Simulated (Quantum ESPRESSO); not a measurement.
# Band structure of RbBr

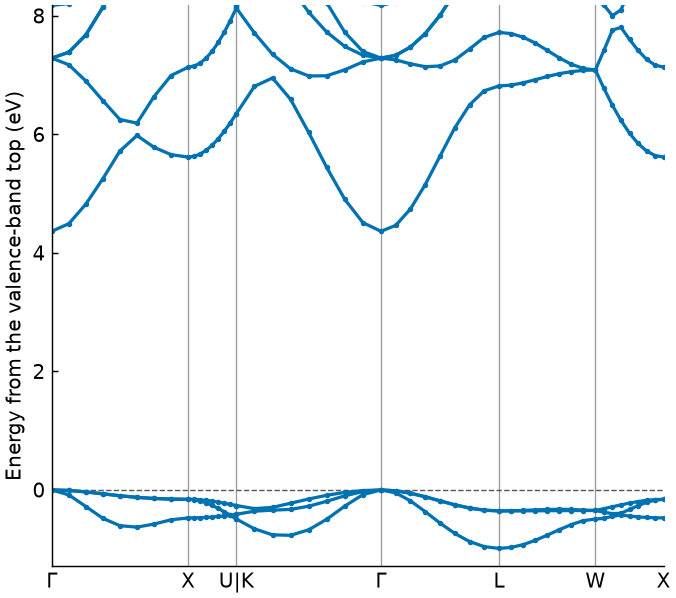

RbBr (space group Fm3̄m, No. 225); a = 6.854 Å. These bands were taken from a PBE calculation by Quantum ESPRESSO (a plane-wave cutoff of 1034 eV). Dots are the computed points. Zero is the top of the valence band.

Both band edges lie at Γ on this path. The gap is 4.36 eV and direct on this path, to within 0.01 eV. The uppermost set of filled bands, three in number, spans 1.0 eV on these lines. PBE as a rule gives too small a gap, so the measured one is probably larger. The run leaves out spin–orbit coupling, which splits some of these bands by up to a few tenths of an eV.

| point | highest filled (eV) | lowest empty (eV) | difference (eV) |
| --- | --- | --- | --- |
| Γ | 0.00 | 4.36 | 4.36 |
| X | −0.16 | 5.62 | 5.77 |
| U | −0.26 | 6.35 | 6.61 |
| K | −0.26 | 6.35 | 6.61 |
| L | −0.35 | 6.82 | 7.17 |
| W | −0.35 | 7.09 | 7.43 |

Wall times in the study that this comes from, which may hold more runs than are used here (Quantum ESPRESSO's pw.x, PBE, RbBr, 2 atoms, cutoff 76 Ry), all on 16 MPI ranks of AMD EPYC 7R43 (Zen 3), shared host:

| run | k-mesh | wall time |
| --- | --- | --- |
| SCF | 6×6×6 | 6.3 s |
| bands at fixed density | – | 4.1 s |

Each time is that of one step. Some steps read the files of earlier runs, which need not all be listed here.

[This study's Quantum ESPRESSO runs used version 7.5.]
